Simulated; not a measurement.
# LiCl: under pressure

This session takes LiCl and sets out to follow cell and modes under pressure.

The COD entry's cell or inner coordinates are ideal or old and differ from later refinements, so a difference from it is no clean test against experiment.

Computed with an electronic-structure code (DFT PBE, scalar-relativistic, plane waves, PAW, unless a step's input says otherwise).

3 further runs of the same task are left out: 3 set aside as unsound or not needed.

**1. Starting point**

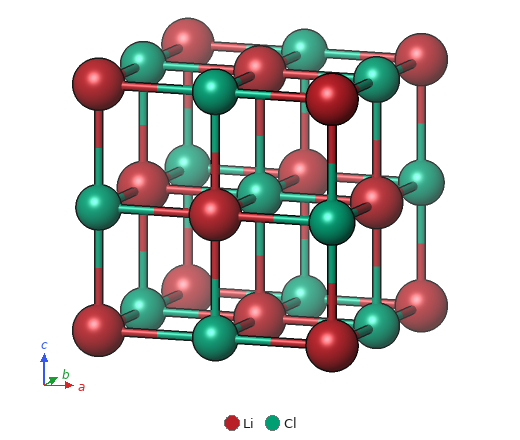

Start, viewed slightly off an axis; lithium red, chlorine teal. Atoms on the faces are drawn again on the opposite ones. The cell drawn here is the conventional one.

Structure file:

```cif
data_structure
_symmetry_space_group_name_H-M 'P 1'
_symmetry_Int_Tables_number 1
_cell_length_a 3.6418
_cell_length_b 3.6418
_cell_length_c 3.6418
_cell_angle_alpha 60.000
_cell_angle_beta 60.000
_cell_angle_gamma 60.000
_cell_volume 34.15
loop_
_atom_site_label
_atom_site_type_symbol
_atom_site_fract_x
_atom_site_fract_y
_atom_site_fract_z
_atom_site_occupancy
Li1 Li 0.00000 0.00000 0.00000 1
Cl1 Cl 0.50000 0.50000 0.50000 1
```

It is the result of an earlier relaxation at this level (volume 17.08 Å³/atom; gap on the mesh: 6.26 eV).

**2. The cell under 4 GPa**

At a set pressure the run lowers the enthalpy E + PV, so the energy alone may rise along the way.

Input file input.yaml:

```yaml
crystal:
  lattice:
    - [0.0, 2.5751357397, 2.5751357397]
    - [2.5751357397, 0.0, 2.5751357397]
    - [2.5751357397, 2.5751357397, 0.0]
  atoms:
    - { symbol: Li, position: [0.0, 0.0, 0.0] }
    - { symbol: Cl, position: [0.5, 0.5, 0.5] }
basis:
  ecutwfc: 420
kpoints:
  mp_grid: { grid: [8, 8, 8] }
hamiltonian:
  xc: pbe
scf:
  occupations: { method: fixed }
output:
  forces: true
  stress: true
  eigenvalues: true
relax:
  adjacent_minimum: "off"
  f_tol: 0.001
  max_steps: 60
  cell: { stress_tol: 0.02, p_target: 4.0 }
```

On the command line:

```sh
$ dft run input.yaml --threads 1 --pin off --max-ram 1228MiB --backend cpu --events-out ev --progress --plain --runs-dir out
```

Log:

```text
Warning: RAYON_NUM_THREADS=1 ignored (pool sized by the plan → 1); use --threads N
Engine: dft, aarch64-unknown-linux-gnu
Pseudopotentials: kind: paw
Pseudopotential: Li, paw, valence charge 3, recommended cutoff 420 eV (normal), Li.paw
Pseudopotential: Cl, paw, valence charge 7, recommended cutoff 420 eV (normal), Cl.paw
Functional definition: PBE
  parameter kappa = 0.804
  parameter beta = 0.06672455060314922
  exchange = pbe_x(kappa = kappa, mu = beta*pi^2/3)
  correlation = pbe_c(beta = beta)
Crystal: 2 atoms, lattice volume = 34.153 Å³
Basis set: ecut = 420 eV, 645 PW (Γ), exchange–correlation on 50×50×50 points (8 copies of the dense FFT grid, shifted against one another)
Bands: 9, of which v1, the nominal top of the filled ones, is band 5 counted from 1 (4 counted from 0)
Symmetry: 48 space group operations
Space group: Fm-3m (ITA 225), of the structure as read, at distance tolerance 3.2e-5 Å
k-points: 29 of 512
Non-local potential: Li, projectors of the file, l = 0: 3, l = 1: 2, l = 2: 1
Non-local potential: Cl, projectors of the file, l = 0: 2, l = 1: 2, l = 2: 2
PAW form: soft (Blöchl's): semilocal exchange-correlation on the pseudo side does not see the compensation charge
PAW one-centre angular grid: Li, 110 points (default); XC on 64 Gauss nodes
PAW one-centre angular grid: Cl, 110 points (default); XC on 64 Gauss nodes
Initial density: superposition of atomic densities (neutral atoms: chi_scale 0, normalization atom), corrected by the library's trained network
Initial wavefunctions: pseudopotential atomic-orbital guess
Functional: x = pbe(κ = 0.804, μ = 0.2195149727645171), c = pbe(β = 0.06672455060314922)
SCF iter   1: F=—  HF=-1287.834016 eV  |F-HF|=—  |Δ(HF+E_count)|=         —  Δρ=2.22e-4  dr2=1.81e-5  ethr=1.77e-3  ⟨swp⟩=5.2  Hψ=1630  notcnv=0  defer=42
preconditioner: auto → none  [insulator: Δε(μ)=6.263 eV  Ē_g=14.061 eV  n_scr=8 (ndim 8)  ℏωp=18.0 eV  f_vac=0.000  ε∞_Penn≈2.6]
SCF iter   2: F=—  HF=-1287.833912 eV  |F-HF|=—  |Δ(HF+E_count)|=   1.04e-4  Δρ=1.14e-4  dr2=3.64e-6  ethr=1.81e-7  ⟨swp⟩=2.4  Hψ=705  notcnv=0  defer=51
SCF iter   3: F=—  HF=-1287.833896 eV  |F-HF|=—  |Δ(HF+E_count)|=   1.56e-5  Δρ=2.31e-5  dr2=2.83e-7  ethr=3.64e-8  ⟨swp⟩=2.3  Hψ=374  notcnv=0  defer=54
iter 4 did not close the SCF: its close was put off for the readings that it lacked (scf_convergence_deferred on its scf_iter line)
SCF iter   4: F=-1287.833896 eV  HF=-1287.833896 eV  |F-HF|=3.46e-10  |Δ(HF+E_count)|=   8.87e-9  Δρ=4.81e-6  dr2=3.96e-9  ethr=2.83e-9  ⟨swp⟩=2.0  Hψ=369  notcnv=0  defer=54
iter 5 did not close the SCF: its close was put off for the readings that it lacked (scf_convergence_deferred on its scf_iter line)
SCF iter   5: F=-1287.833896 eV  HF=-1287.833896 eV  |F-HF|=1.21e-10  |Δ(HF+E_count)|=  5.30e-10  Δρ=9.55e-7  dr2=1.69e-10  ethr=3.96e-11  ⟨swp⟩=2.5  Hψ=371  notcnv=0  defer=54
SCF iter   6: F=-1287.833896 eV  HF=-1287.833896 eV  |F-HF|=1.82e-12  |Δ(HF+E_count)|=  1.84e-10  Δρ=6.53e-8  dr2=9.22e-13  ethr=1.69e-12  ⟨swp⟩=4.2  Hψ=1284  notcnv=0
SCF 1 converged in 6 iterations: F = -1287.833896 eV  dr2 = 9.22e-13
relax step   1: F+E_penalty+E_count = -1287.83389627 eV  Δ(F+E_penalty+E_count) = +0.000e0 eV  max|allowed force component| = 4.306e-30 eV/Å  Δτ_max = 0.0000 Å  P = +0.003 GPa  Ω = 34.153 Å³  (6 SCF iters, dr2 threshold 1.00e-7 eV, accepted)
Crystal: 2 atoms, lattice volume = 31.314 Å³
Basis set: ecut = 420 eV, 609 PW (Γ), exchange–correlation on 50×50×50 points (8 copies of the dense FFT grid, shifted against one another)
Initial density: handed on by an earlier stage of this run
Initial wavefunctions: those handed on with the density
iter 1 solved again at ethr=1.37e-5 eV; its pass at ethr=3.10e-3 eV (dr2=1.37e-3 eV) is discarded
SCF iter   1: F=—  HF=-1287.807533 eV  |F-HF|=—  |Δ(HF+E_count)|=         —  Δρ=1.86e-3  dr2=1.37e-3  ethr=1.37e-5  ⟨swp⟩=1.3  Hψ=1936  notcnv=0  defer=35
preconditioner: auto → none  [insulator: Δε(μ)=6.743 eV  Ē_g=14.473 eV  n_scr=8 (ndim 8)  ℏωp=18.8 eV  f_vac=0.000  ε∞_Penn≈2.7]
SCF iter   2: F=—  HF=-1287.806755 eV  |F-HF|=—  |Δ(HF+E_count)|=   7.78e-4  Δρ=9.01e-4  dr2=2.79e-4  ethr=1.37e-5  ⟨swp⟩=2.6  Hψ=392  notcnv=0  defer=53
SCF iter   3: F=—  HF=-1287.806625 eV  |F-HF|=—  |Δ(HF+E_count)|=   1.30e-4  Δρ=2.00e-4  dr2=1.33e-5  ethr=2.79e-6  ⟨swp⟩=2.7  Hψ=451  notcnv=0  defer=53
SCF iter   4: F=—  HF=-1287.806582 eV  |F-HF|=—  |Δ(HF+E_count)|=   4.29e-5  Δρ=3.50e-5  dr2=2.57e-7  ethr=1.33e-7  ⟨swp⟩=2.1  Hψ=344  notcnv=0
SCF iter   5: F=-1287.806583 eV  HF=-1287.806583 eV  |F-HF|=8.01e-9  |Δ(HF+E_count)|=   3.74e-7  Δρ=4.25e-6  dr2=5.88e-9  ethr=2.00e-9  ⟨swp⟩=6.0  Hψ=1485  notcnv=0
SCF 2 converged in 5 iterations: F = -1287.806583 eV  dr2 = 5.88e-9
relax step   2: F+E_penalty+E_count = -1287.80658255 eV  Δ(F+E_penalty+E_count) = +2.731e-2 eV  max|allowed force component| = 1.689e-29 eV/Å  Δτ_max = 0.0000 Å  P = +3.332 GPa  Ω = 31.314 Å³  energy of the carried Pulay correction = +4.902e-5 eV  (5 SCF iters, dr2 threshold 2.00e-7 eV, accepted)
Crystal: 2 atoms, lattice volume = 30.801 Å³
iter 1 solved again at ethr=4.70e-7 eV; its pass at ethr=3.10e-3 eV (dr2=4.70e-5 eV) is discarded
SCF iter   1: F=—  HF=-1287.794749 eV  |F-HF|=—  |Δ(HF+E_count)|=         —  Δρ=3.56e-4  dr2=4.65e-5  ethr=4.70e-7  ⟨swp⟩=2.1  Hψ=1838  notcnv=0  defer=44
preconditioner: auto → none  [insulator: Δε(μ)=6.824 eV  Ē_g=14.579 eV  n_scr=8 (ndim 8)  ℏωp=18.9 eV  f_vac=0.000  ε∞_Penn≈2.7]
SCF iter   2: F=—  HF=-1287.794686 eV  |F-HF|=—  |Δ(HF+E_count)|=   6.29e-5  Δρ=1.74e-4  dr2=1.02e-5  ethr=4.65e-7  ⟨swp⟩=1.4  Hψ=272  notcnv=0  defer=55
SCF iter   3: F=—  HF=-1287.794681 eV  |F-HF|=—  |Δ(HF+E_count)|=   5.04e-6  Δρ=3.57e-5  dr2=3.80e-7  ethr=1.02e-7  ⟨swp⟩=2.8  Hψ=437  notcnv=0  defer=55
SCF iter   4: F=-1287.794681 eV  HF=-1287.794681 eV  |F-HF|=1.17e-8  |Δ(HF+E_count)|=   9.18e-8  Δρ=6.70e-6  dr2=1.14e-8  ethr=2.00e-9  ⟨swp⟩=6.8  Hψ=1497  notcnv=0
SCF 3 converged in 4 iterations: F = -1287.794681 eV  dr2 = 1.14e-8
relax step   3: F+E_penalty+E_count = -1287.79468065 eV  Δ(F+E_penalty+E_count) = +1.190e-2 eV  max|allowed force component| = 1.890e-30 eV/Å  Δτ_max = 0.0000 Å  P = +4.110 GPa  Ω = 30.801 Å³  energy of the carried Pulay correction = +5.835e-5 eV  (4 SCF iters, dr2 threshold 2.00e-7 eV, accepted)
Crystal: 2 atoms, lattice volume = 30.872 Å³
iter 1 solved again at ethr=9.31e-9 eV; its pass at ethr=3.10e-3 eV (dr2=9.31e-7 eV) is discarded
SCF iter   1: F=—  HF=-1287.796525 eV  |F-HF|=—  |Δ(HF+E_count)|=         —  Δρ=4.89e-5  dr2=9.30e-7  ethr=9.31e-9  ⟨swp⟩=2.1  Hψ=1792  notcnv=0
preconditioner: auto → none  [insulator: Δε(μ)=6.828 eV  Ē_g=14.571 eV  n_scr=8 (ndim 8)  ℏωp=18.9 eV  f_vac=0.000  ε∞_Penn≈2.7]
SCF iter   2: F=—  HF=-1287.796488 eV  |F-HF|=—  |Δ(HF+E_count)|=   3.73e-5  Δρ=2.40e-5  dr2=1.91e-7  ethr=9.30e-9  ⟨swp⟩=2.4  Hψ=416  notcnv=0
SCF iter   3: F=-1287.796488 eV  HF=-1287.796488 eV  |F-HF|=7.15e-9  |Δ(HF+E_count)|=   1.27e-7  Δρ=5.07e-6  dr2=9.10e-9  ethr=3.01e-10  ⟨swp⟩=3.5  Hψ=1461  notcnv=0
SCF 4 converged in 3 iterations: F = -1287.796488 eV  dr2 = 9.10e-9
relax step   4: F+E_penalty+E_count = -1287.79648772 eV  Δ(F+E_penalty+E_count) = -1.807e-3 eV  max|allowed force component| = 1.898e-30 eV/Å  Δτ_max = 0.0000 Å  P = +3.998 GPa  Ω = 30.872 Å³  energy of the carried Pulay correction = +5.705e-5 eV  (3 SCF iters, dr2 threshold 3.01e-8 eV, accepted)
Basis set: ecut = 420 eV, 609 PW (Γ), exchange–correlation on 48×48×48 points (8 copies of the dense FFT grid, shifted against one another)
Initial wavefunctions: pseudopotential atomic-orbital guess (no wavefunctions were taken with the density)
iter 1 solved again at ethr=9.53e-7 eV; its pass at ethr=3.10e-3 eV (dr2=9.53e-5 eV) is discarded
SCF iter   1: F=—  HF=-1287.796428 eV  |F-HF|=—  |Δ(HF+E_count)|=         —  Δρ=2.72e-5  dr2=4.59e-8  ethr=9.53e-7  ⟨swp⟩=2.3  Hψ=2276  notcnv=0  defer=50
eigensolver tolerance schedule: the retry pair's looser diagonalisation over-reported the residual by 2075.80 of it (diagonalisation noise at 1.76 of the residual, at the tolerance the schedule requests for it); recorded, not acted on — ethr = c·dr2/N_el stays at c = 1.0e-1
SCF iter   2: F=—  HF=-1287.796437 eV  |F-HF|=—  |Δ(HF+E_count)|=   9.52e-6  Δρ=1.22e-5  dr2=7.82e-9  ethr=4.59e-10  ⟨swp⟩=2.3  Hψ=429  notcnv=0  defer=19
SCF iter   3: F=—  HF=-1287.796437 eV  |F-HF|=—  |Δ(HF+E_count)|=   2.78e-8  Δρ=5.81e-6  dr2=1.12e-9  ethr=7.82e-11  ⟨swp⟩=2.0  Hψ=351  notcnv=0  defer=19
SCF iter   4: F=—  HF=-1287.796437 eV  |F-HF|=—  |Δ(HF+E_count)|=   8.82e-9  Δρ=4.89e-7  dr2=4.56e-11  ethr=1.12e-11  ⟨swp⟩=2.0  Hψ=406  notcnv=0  defer=19
SCF iter   5: F=-1287.796437 eV  HF=-1287.796437 eV  |F-HF|=2.05e-12  |Δ(HF+E_count)|=  2.50e-12  Δρ=9.85e-8  dr2=7.51e-13  ethr=1.00e-12  ⟨swp⟩=5.2  Hψ=1531  notcnv=0
SCF 5 converged in 5 iterations: F = -1287.796437 eV  dr2 = 7.51e-13
relax step   5: F+E_penalty+E_count = -1287.79643723 eV  Δ(F+E_penalty+E_count) = +5.050e-5 eV  max|allowed force component| = 2.416e-30 eV/Å  Δτ_max = 0.0000 Å  P = +3.998 GPa  Ω = 30.872 Å³  stress off target by 2.03e-3 GPa  SCF on the basis re-selected at this cell (its energy is not comparable with the rows above)  (5 SCF iters)
basis re-selected at this cell: Δ(F+E_penalty+E_count) = +5.050e-5 eV, ΔP = +0.000 GPa vs the last step (what re-selecting the basis moved, of the pressure what is left beyond the Pulay correction that the steps carried, after the strain that the cell walked since its last selection, with what the two solves' SCF thresholds leave and, on support functions, any second-order correction that the steps lacked; it is no measure of the basis error at this ecutwfc). The dense FFT grid was sized anew with the basis: this SCF ran on 24×24×24 points, the steps before it on 25×25×25, so part of this shift can come from that change (see relax.cell in the input reference). This SCF's stress stands 2.03e-3 GPa from its target on what of the cell is left free (relax.cell.stress_tol is 2.00e-2 GPa) and its largest allowed force component is 2.42e-30 eV/Å (relax.f_tol is 1.00e-3 eV/Å): within both
SCF converged after 5 iterations
Free energy (F): -1287.796437 eV
Harris-Foulkes:  -1287.796437 eV  (|F-HF|=2.05e-12)
Internal energy: -1287.796437 eV  (E = F + TS)
E sigma→0 (E₀):  -1287.796437 eV
Fermi energy:    2.515481 eV
--- Per-component energies (eV) ---
  E_band       = -96.411932
  E_kinetic    = 184.982989
  E_local      = -306.361658  (includes V_loc(G=0)·N_el)
  E_nonlocal   = -4.610488
  E_hartree    = 88.463793
  E_xc         = -119.141185
  E_vxc        = -137.573899  (∫ρ·V_xc dr)
  E_paw        = -680.481977  (= ΣΔE_a)
  E_vpaw       = -9.776578  (= ΣTr[D̂ρ^β])
  E_aug_tail   = 0.000118  (compensation charges beyond the density's cutoff)
  E_ewald      = -450.648029
  E_smearing   = -0.000000  (= −TS)
  E_closure    = -0.000000  (closes the sum)
  Σ components = -1287.796437   (vs F -1287.796437, Δ=0.00e0)
--- Forces (eV/Å), atoms counted from 1 ---
  atom   1  Li    -0.00000000     0.00000000     0.00000000
  atom   2  Cl     0.00000000    -0.00000000    -0.00000000
  max |Σ_I F_I| component: 4.63e-30 eV/Å
--- Stress (GPa, compression-positive) ---
        3.997967      -0.000000       0.000000
        0.000000       3.997967      -0.000000
        0.000000      -0.000000       3.997967
  P = ⅓ Tr σ = 3.9980 GPa (39.980 kbar)
--- Band table (eV; the first three rows and the last of 29) ---
  k-point 0: bands = ["-40.8531", "-11.2178", "2.5155", "2.5155", "2.5155", "9.3890", "14.3519", "14.3519", "14.3519"]
  k-point 1: bands = ["-40.8524", "-11.1271", "1.9227", "2.4673", "2.4673", "9.8474", "13.6704", "14.3323", "14.3323"]
  k-point 2: bands = ["-40.8509", "-10.8939", "0.7312", "2.3581", "2.3581", "10.0539", "13.2176", "13.2176", "13.8524"]
  k-point 28: bands = ["-40.8474", "-10.2205", "0.0632", "0.0632", "1.2984", "12.3225", "12.8364", "13.1664", "13.1664"]
--- Relaxed structure (4 steps of the walk, 4 accepted, 1 SCFs on fresh bases) ---
  F+E_penalty+E_count = -1287.79643723 eV   max|allowed force component| = 2.416e-30 eV/Å   (the final SCF, on the basis selected at the relaxed cell)
  cell:  # Å, volume = 30.8720 Å³
    - [6.878752244409047e-34, 2.489879275344933, 2.489879275344933]
    - [2.489879275344933, 1.3757504488818093e-33, 2.489879275344933]
    - [2.489879275344933, 2.489879275344933, 4.84060343125081e-34]
  atoms:
    - { symbol: Li, position: [1.2464908902414877e-35, -3.8952840319833213e-35, -1.713924974079598e-35] }
    - { symbol: Cl, position: [0.5, 0.5, 0.5] }
```

Run time: 3.4 s. Hardware: 1 thread of Arm Neoverse V2, shared host; peak memory 0.27 GiB.

The steps of the relaxation:

```
step  E - E(step 1) (eV/cell)  largest force component (eV/Å)  pressure (GPa)  volume (Å³)
   1                   0.0000                          0.0000            0.00        34.15
   2                   0.0273                          0.0000            3.33        31.31
   3                   0.0392                          0.0000            4.11        30.80
   4                   0.0374                          0.0000            4.00        30.87
   5                   0.0375                          0.0000            4.00        30.87
```

Step 1 is the start. Step 5 repeats the geometry before it on a plane-wave basis chosen anew for that cell, so its energy need not be comparable with the rows above.

Lengths and angles in the start's conventional setting:

«Before» is this run's own start.

|  | before | after | change |
| --- | --- | --- | --- |
| a (Å) | 5.150 | 4.980 | -3.3 % |
| b (Å) | 5.150 | 4.980 | -3.3 % |
| c (Å) | 5.150 | 4.980 | -3.3 % |
| volume (Å³/atom) | 17.08 | 15.44 | -9.6 % |
| shortest distance (Å) | 2.575 | 2.490 | -3.3 % |
| space group (0.01 Å) | Fm-3m | Fm-3m | same |

Forces and stress were held to the start's 48 operations: a distortion of lower symmetry was not tested.

(Part 1 of 2 ends here.)
